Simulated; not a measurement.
# Al2BrH3Si: single points with varied inputs

How do the results and run time of Al2BrH3Si respond when the settings are drawn wide?

The runs use an electronic-structure code, Gaussian basis; the settings change from run to run.

### 1 The molecule

The structure was relaxed beforehand with PBE0-D4 in a triple-zeta def2 set.

7 atoms, charge 0, spin multiplicity 1.

Atoms are counted from 1 here; the program's logs count them from 0.

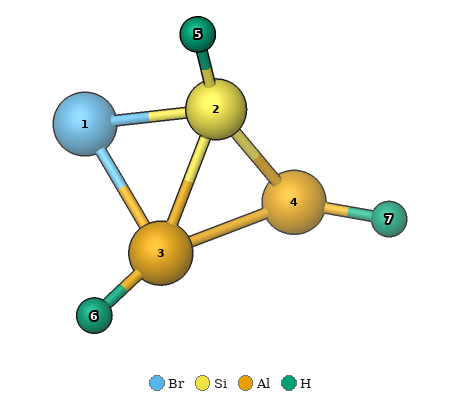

The structure; bromine blue, silicon yellow, aluminium amber, hydrogen teal; atoms are numbered from 1 in the order of the file.

### 2 wB97X-V/pcseg-2

Options: high accuracy.

in.yaml

```yaml
crystal:
  periodic: [false, false, false]
  atoms:
    - {symbol: Br, position_ang: [-1.283816, -1.575140, 0.986744]}
    - {symbol: Si, position_ang: [-1.016715, 0.138772, -0.674268]}
    - {symbol: Al, position_ang: [0.672296, 0.013122, 1.228091]}
    - {symbol: Al, position_ang: [1.275594, -0.137816, -1.186441]}
    - {symbol: H, position_ang: [-2.465756, 0.437960, -0.906383]}
    - {symbol: H, position_ang: [0.824791, 0.321806, 2.774415]}
    - {symbol: H, position_ang: [2.054807, 0.733297, -2.267857]}
basis:
  gaussian: {orbitals: pcseg-2}
hamiltonian: {xc: {name: wB97X-V}}
accuracy: high
output: {forces: true}
```

On the command line:

```console
dft run in.yaml --threads 2 --pin off --events-out ev --progress --plain --max-ram 4352MiB
```

The log of the run (excerpt; [...] marks lines left out):

```text
Functional definition: wB97X-V
  name "wB97X-V"
  cite "Mardirossian & Head-Gordon, Phys. Chem. Chem. Phys. 16, 9904 (2014) doi:10.1039/C3CP54374A"
  cite "Becke, J. Chem. Phys. 107, 8554 (1997) doi:10.1063/1.475007"
  cite "Vydrov & Van Voorhis, J. Chem. Phys. 133, 244103 (2010) doi:10.1063/1.3521275"
[...]
      + integral(e_c_pw_opposite_spin*poly(b97_u_opposite, cos0, cos1)) + vv10(b, c)
3231 factors; integrals over basis functions are off by at most 1.2e-8 eV
531 factors; integrals over basis functions are off by at most 1.6e-9 eV
[...]
mean field -91158.39474532 eV, -3350.0092175114 hartree, gradient 6.8e-8 eV, S^2 0.000000; 0 other end points of the search recorded, 0 dependent functions left out
[...]
reference -91158.39474511 eV, -3350.0092175037 hartree; 39, 39 occupied and 148, 148 virtual orbitals, 3231 factors
Total energy: -91158.39474511 eV, -3350.0092175037 hartree
Atom 0 at    -1.283816    -1.575140     0.986744 Å, force     0.056038    -0.033097    -0.017461 eV/Å
Atom 1 at    -1.016715     0.138772    -0.674268 Å, force    -0.021109     0.046802     0.109203 eV/Å
Atom 2 at     0.672296     0.013122     1.228091 Å, force    -0.086996    -0.010160    -0.024013 eV/Å
Atom 3 at     1.275594    -0.137816    -1.186441 Å, force    -0.080337     0.113789     0.025254 eV/Å
Atom 4 at    -2.465756     0.437960    -0.906383 Å, force     0.166957    -0.015813    -0.027035 eV/Å
Atom 5 at     0.824791     0.321806     2.774415 Å, force     0.003887    -0.001062    -0.118721 eV/Å
Atom 6 at     2.054807     0.733297    -2.267857 Å, force    -0.038440    -0.100459     0.052774 eV/Å
Dipole moment:     0.101982    -0.033566    -0.087715 e Å
```

It took 91 s on 2 threads of Arm Neoverse V2, shared host; peak memory 1.4 GiB.

Largest force 0.170 eV/Å, dipole 0.67 D.

### 3 wB97X/aug-pcseg-2

This run has unrestricted orbitals, atoms shaken by 0.15 Å, density fitting with def2-universal-jkfit.

in.yaml

```yaml
crystal:
  periodic: [false, false, false]
  atoms:
    - {symbol: Br, position_ang: [-1.192078, -1.549440, 1.088303]}
    - {symbol: Si, position_ang: [-0.946792, -0.004120, -0.589231]}
    - {symbol: Al, position_ang: [0.710071, 0.228607, 1.219851]}
    - {symbol: Al, position_ang: [1.383959, -0.064831, -1.332688]}
    - {symbol: H, position_ang: [-2.525354, 0.696309, -0.838853]}
    - {symbol: H, position_ang: [0.819973, 0.409787, 2.647873]}
    - {symbol: H, position_ang: [2.217141, 0.681134, -2.100712]}
basis:
  gaussian: {orbitals: aug-pcseg-2, fitting: {mean_field: def2-universal-jkfit}}
magnetization: {spin_polarized: true, initial_magnetization: 0}
hamiltonian: {xc: {name: wB97X}}
output: {forces: true}
```

Launched as before.

The log of the run (excerpt; [...] marks lines left out):

```text
Functional definition: wB97X
  name "wB97X"
  cite "Chai & Head-Gordon, J. Chem. Phys. 128, 084106 (2008) doi:10.1063/1.2834918"
  cite "Becke, J. Chem. Phys. 107, 8554 (1997) doi:10.1063/1.475007"
[...]
  # The coefficients of nought are those of the uniform gas.
[...]
      + exact_x_lr(omega)
[...]
      + integral(e_c_pw_opposite_spin*poly(b97_u_opposite, 1, cos1, cos2, cos3, cos4))
704 factors; integrals over basis functions are off by at most 1.3e0 eV
704 factors; integrals over basis functions are off by at most 1.2e-2 eV
[...]
mean field -91167.39981570 eV, -3350.3401477438 hartree, gradient 2.9e-5 eV, S^2 0.000000; 1 other end points of the search recorded, 0 dependent functions left out
[...]
reference -91167.39974768 eV, -3350.3401452443 hartree; 39, 39 occupied and 239, 239 virtual orbitals, 704 factors
Total energy: -91167.39974768 eV, -3350.3401452443 hartree
Atom 0 at    -1.192078    -1.549440     1.088303 Å, force    -0.132729    -0.474744     0.130012 eV/Å
Atom 1 at    -0.946792    -0.004120    -0.589231 Å, force    -1.749659     2.138201    -1.106703 eV/Å
Atom 2 at     0.710071     0.228607     1.219851 Å, force     0.365120    -0.687057    -3.058086 eV/Å
Atom 3 at     1.383959    -0.064831    -1.332688 Å, force    -3.397644    -2.746661     4.481241 eV/Å
Atom 4 at    -2.525354     0.696309    -0.838853 Å, force     2.140352    -1.335976     0.355809 eV/Å
Atom 5 at     0.819973     0.409787     2.647873 Å, force     0.165919     0.473372     2.306205 eV/Å
Atom 6 at     2.217141     0.681134    -2.100712 Å, force     2.608641     2.632865    -3.108478 eV/Å
Dipole moment:     0.190401    -0.002836    -0.141355 e Å
```

It took 64 s on 2 threads of Arm Neoverse V2, shared host; peak memory 1.5 GiB.

Largest force 6.259 eV/Å, dipole 1.14 D, ⟨S²⟩ 0.000.

### 4 B97/def2-SVPD

Set apart from the defaults: finite nuclei.

in.yaml

```yaml
crystal:
  periodic: [false, false, false]
  atoms:
    - {symbol: Br, position_ang: [-1.283816, -1.575140, 0.986744]}
    - {symbol: Si, position_ang: [-1.016715, 0.138772, -0.674268]}
    - {symbol: Al, position_ang: [0.672296, 0.013122, 1.228091]}
    - {symbol: Al, position_ang: [1.275594, -0.137816, -1.186441]}
    - {symbol: H, position_ang: [-2.465756, 0.437960, -0.906383]}
    - {symbol: H, position_ang: [0.824791, 0.321806, 2.774415]}
    - {symbol: H, position_ang: [2.054807, 0.733297, -2.267857]}
basis:
  gaussian: {orbitals: def2-SVPD, nuclear_model: gaussian}
hamiltonian: {xc: {name: B97}}
output: {forces: true}
```

Same command.

The log of the run (excerpt; [...] marks lines left out):

```text
Functional definition: B97
  name "B97"
  cite "Becke, J. Chem. Phys. 107, 8554 (1997) doi:10.1063/1.475007"
[...]
      + integral(e_c_pw_opposite_spin*poly(b97_u_opposite, cos0, cos1, cos2))
1284 factors; integrals over basis functions are off by at most 9.7e-4 eV
[...]
mean field -91144.76846250 eV, -3349.5084608538 hartree, gradient 6.9e-6 eV, S^2 0.000000; 0 other end points of the search recorded, 0 dependent functions left out
[...]
reference -91144.76850039 eV, -3349.5084622463 hartree; 39, 39 occupied and 98, 98 virtual orbitals, 1284 factors
Total energy: -91144.76850039 eV, -3349.5084622463 hartree
Atom 0 at    -1.283816    -1.575140     0.986744 Å, force    -0.163581    -0.316289     0.176569 eV/Å
Atom 1 at    -1.016715     0.138772    -0.674268 Å, force    -0.201063     0.205116    -0.253121 eV/Å
Atom 2 at     0.672296     0.013122     1.228091 Å, force     0.233205     0.104604     0.235865 eV/Å
Atom 3 at     1.275594    -0.137816    -1.186441 Å, force     0.200997    -0.059835    -0.128776 eV/Å
Atom 4 at    -2.465756     0.437960    -0.906383 Å, force    -0.090379     0.030434    -0.030978 eV/Å
Atom 5 at     0.824791     0.321806     2.774415 Å, force     0.002014     0.008456     0.028716 eV/Å
Atom 6 at     2.054807     0.733297    -2.267857 Å, force     0.018807     0.027513    -0.028275 eV/Å
Dipole moment:     0.048844    -0.063759    -0.055268 e Å
```

Run time: 8.5 s. Hardware: 2 threads of Arm Neoverse V2, shared host; peak memory 0.42 GiB.

Largest force 0.397 eV/Å, dipole 0.47 D.

### 5 PBEsol/x2c-TZVPPall

Options: charge +1, multiplicity 2, atoms shaken by 0.03 Å, finite nuclei, D3(BJ) with three-body dispersion, high accuracy.

in.yaml

```yaml
crystal:
  periodic: [false, false, false]
  atoms:
    - {symbol: Br, position_ang: [-1.268041, -1.600132, 0.977582]}
    - {symbol: Si, position_ang: [-1.049879, 0.139124, -0.639027]}
    - {symbol: Al, position_ang: [0.664417, 0.071930, 1.233896]}
    - {symbol: Al, position_ang: [1.241674, -0.035363, -1.192273]}
    - {symbol: H, position_ang: [-2.487167, 0.405522, -0.915036]}
    - {symbol: H, position_ang: [0.844439, 0.329791, 2.823659]}
    - {symbol: H, position_ang: [2.071824, 0.718995, -2.291176]}
basis:
  gaussian: {orbitals: x2c-TZVPPall, nuclear_model: gaussian}
total_charge: 1
magnetization: {spin_polarized: true, initial_magnetization: 1}
hamiltonian: {xc: {name: PBEsol}, dispersion: d3bjatm}
accuracy: high
output: {forces: true}
```

The command is unchanged.

The log of the run (excerpt; [...] marks lines left out):

```text
Functional definition: PBEsol
  name "PBEsol"
  cite "Perdew et al., Phys. Rev. Lett. 100, 136406 (2008) doi:10.1103/PhysRevLett.100.136406"
  cite "Perdew, Burke & Ernzerhof, Phys. Rev. Lett. 77, 3865 (1996) doi:10.1103/PhysRevLett.77.3865"
  parent pbesol
[...]
3459 factors; integrals over basis functions are off by at most 2.0e-8 eV
[...]
mean field -91963.45659086 eV, -3379.5946946443 hartree, gradient 3.7e-8 eV, S^2 0.756438; 3 other end points of the search recorded, 0 dependent functions left out
[...]
reference -91963.45659504 eV, -3379.5946947980 hartree; 39, 38 occupied and 177, 178 virtual orbitals, 3459 factors
Total energy: -91963.56171629 eV, -3379.5985579327 hartree
Relativity: scalar
Atom 0 at    -1.268041    -1.600132     0.977582 Å, force     0.372507     0.690155    -0.378702 eV/Å
Atom 1 at    -1.049879     0.139124    -0.639027 Å, force    -0.765799    -0.836348    -0.690448 eV/Å
Atom 2 at     0.664417     0.071930     1.233896 Å, force     0.520510    -0.264070     1.659990 eV/Å
Atom 3 at     1.241674    -0.035363    -1.192273 Å, force     0.129388     0.217991    -0.088664 eV/Å
Atom 4 at    -2.487167     0.405522    -0.915036 Å, force    -0.283536     0.276520     0.155392 eV/Å
Atom 5 at     0.844439     0.329791     2.823659 Å, force    -0.102878    -0.031649    -0.459491 eV/Å
Atom 6 at     2.071824     0.718995    -2.291176 Å, force     0.129808    -0.052600    -0.198077 eV/Å
Dipole moment:     0.543836     0.421753    -0.501515 e Å
```

It took 28 s on 2 threads of Arm Neoverse V2, shared host; peak memory 1.1 GiB.

Largest force 1.760 eV/Å, ⟨S²⟩ 0.756.

### 6 PBEsol/def2-TZVPP

Options: density fitting with cc-pVTZ-jkfit, a point charge of -1.00 e beside it, the search for lower states set to full.

in.yaml

```yaml
crystal:
  periodic: [false, false, false]
  atoms:
    - {symbol: Br, position_ang: [-1.283816, -1.575140, 0.986744]}
    - {symbol: Si, position_ang: [-1.016715, 0.138772, -0.674268]}
    - {symbol: Al, position_ang: [0.672296, 0.013122, 1.228091]}
    - {symbol: Al, position_ang: [1.275594, -0.137816, -1.186441]}
    - {symbol: H, position_ang: [-2.465756, 0.437960, -0.906383]}
    - {symbol: H, position_ang: [0.824791, 0.321806, 2.774415]}
    - {symbol: H, position_ang: [2.054807, 0.733297, -2.267857]}
basis:
  gaussian: {orbitals: def2-TZVPP, fitting: {mean_field: cc-pVTZ-jkfit}, point_charges: [{charge: -1.00, position_ang: [6.814, -0.565, -0.923]}]}
hamiltonian: {xc: {name: PBEsol}}
scf: {lower_state_search: full}
output: {forces: true}
```

Same command.

The log of the run (excerpt; [...] marks lines left out):

```text
Functional definition: PBEsol
  name "PBEsol"
  cite "Perdew et al., Phys. Rev. Lett. 100, 136406 (2008) doi:10.1103/PhysRevLett.100.136406"
  cite "Perdew, Burke & Ernzerhof, Phys. Rev. Lett. 77, 3865 (1996) doi:10.1103/PhysRevLett.77.3865"
  parent pbesol
[...]
660 factors; integrals over basis functions are off by at most 9.9e-1 eV
[...]
mean field -91058.74271206 eV, -3346.3470728356 hartree, gradient 2.9e-5 eV, S^2 0.000000; 0 other end points of the search recorded, 0 dependent functions left out
[...]
reference -91058.74275860 eV, -3346.3470745458 hartree; 39, 39 occupied and 177, 177 virtual orbitals, 660 factors
Total energy: -91058.74275860 eV, -3346.3470745458 hartree
Atom 0 at    -1.283816    -1.575140     0.986744 Å, force    -0.128357    -0.067487     0.069475 eV/Å
Atom 1 at    -1.016715     0.138772    -0.674268 Å, force     0.246313     0.092320    -0.048697 eV/Å
Atom 2 at     0.672296     0.013122     1.228091 Å, force     0.147394    -0.035212    -0.220067 eV/Å
Atom 3 at     1.275594    -0.137816    -1.186441 Å, force     0.263227    -0.094417     0.057846 eV/Å
Atom 4 at    -2.465756     0.437960    -0.906383 Å, force    -0.372642    -0.009213     0.005352 eV/Å
Atom 5 at     0.824791     0.321806     2.774415 Å, force    -0.052937     0.040302     0.207072 eV/Å
Atom 6 at     2.054807     0.733297    -2.267857 Å, force    -0.039610     0.079493    -0.074616 eV/Å
Dipole moment:     0.464429    -0.084217    -0.123794 e Å
```

Run time: 3 s. Hardware: 2 threads of Arm Neoverse V2, shared host; peak memory 0.42 GiB.

Largest force 0.373 eV/Å, dipole 2.34 D.

[end of part 1 of 2]
